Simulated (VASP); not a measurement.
# EuTiO₃: zone-centre modes as displacements

EuTiO₃ in the cubic space group Pm3̄m. Drawn are two of the zone-centre modes. The arrows give direction and relative size of each atom's displacement. Modes computed with PBEsol+D3(BJ)+U in VASP, at the computed lattice constants.

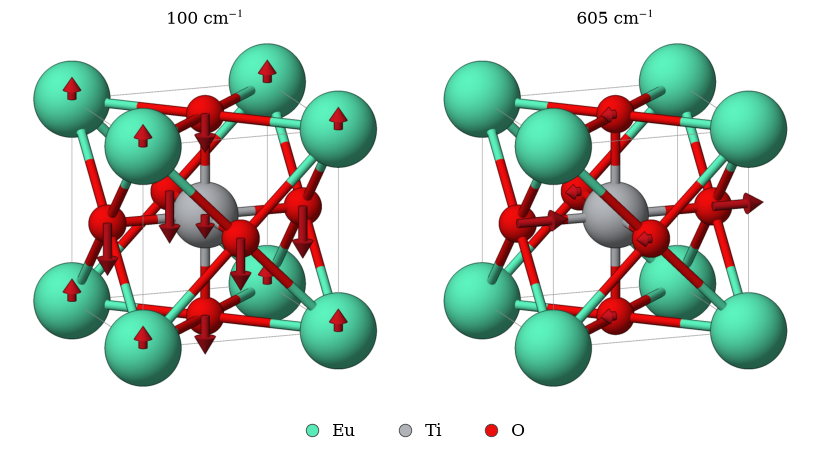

- The mode at 100 cm⁻¹ is threefold, so the motion can also point elsewhere; in it O has 52 % of the kinetic energy.
- The mode at 605 cm⁻¹ is threefold, so the motion can also point elsewhere; in it O has 96 % of the kinetic energy.

The run is spin-polarised.

The run (VASP, finite displacements, PBEsol+U+D3(BJ), spin-polarised, EuTiO3, 5 atoms, k-mesh 6×6×6, cutoff 520 eV) took 9.1 min on 4 MPI ranks of AMD EPYC 7R43 (Zen 3), shared host.
